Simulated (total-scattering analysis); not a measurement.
# Partial pair functions of glassy 88SiO₂–12BaO (mol %)

899 atoms of glassy 88SiO₂–12BaO (mol %) at 300 K were simulated by classical molecular dynamics, Morse and Coulomb pair potential with partial charges (Pedone, Malavasi, Menziani, Cormack and Segre, J. Phys. Chem. B 110, 11780 (2006)). The density is 2.80 g/cm³. All curves are averages over 8.0 ps. How it was made: 899 atoms placed at random at 2.66 g/cm³, melted at 3500 K for 8 ps, cooled at 200 K/ps. So fast a quench leaves no time for crystals.

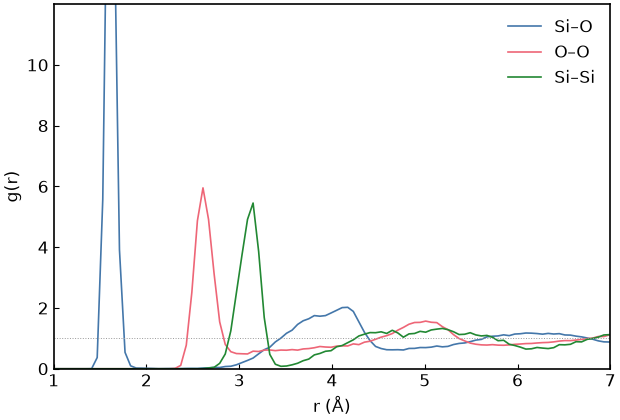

The first peak of Si–O runs out of the frame, up to g = 19. The Si–O curve has its first peak at 1.61 Å and its first minimum at 2.06 Å. Counting up to there gives 4.00 O atoms around each Si. The count from the other side follows from the composition: 4.00 × 0.306/0.653 = 1.88 Si around each O. Between this shell and the next g(r) falls nearly to zero, so the count doesn't depend on the exact end. Far out g(r) tends to 1, the average density: there is no long-range order. Pairs with Ba aren't drawn. O–O and Si–Si pairs mostly aren't bonded: their first peaks are distances between second neighbours. Where g is still large at the end of a shell, the count depends much on where that end is set.

| pair a–b | first peak (Å) | end of the first shell (Å) | g there | b around a | a around b |
| --- | --- | --- | --- | --- | --- |
| Si–O | 1.61 | 2.06 | 0.01 | 4.00 | 1.88 |
| O–O | 2.61 | 3.04 | 0.51 | 6.12 | 6.12 |
| Si–Si | 3.13 | 3.50 | 0.11 | 3.78 | 3.78 |

Cost of the run (LAMMPS, dynamics of 19623 steps in all, Ba37Si275O587, 899 atoms): 89 s of wall time on 1 thread of Intel Xeon Platinum 8488C (Sapphire Rapids), shared host.
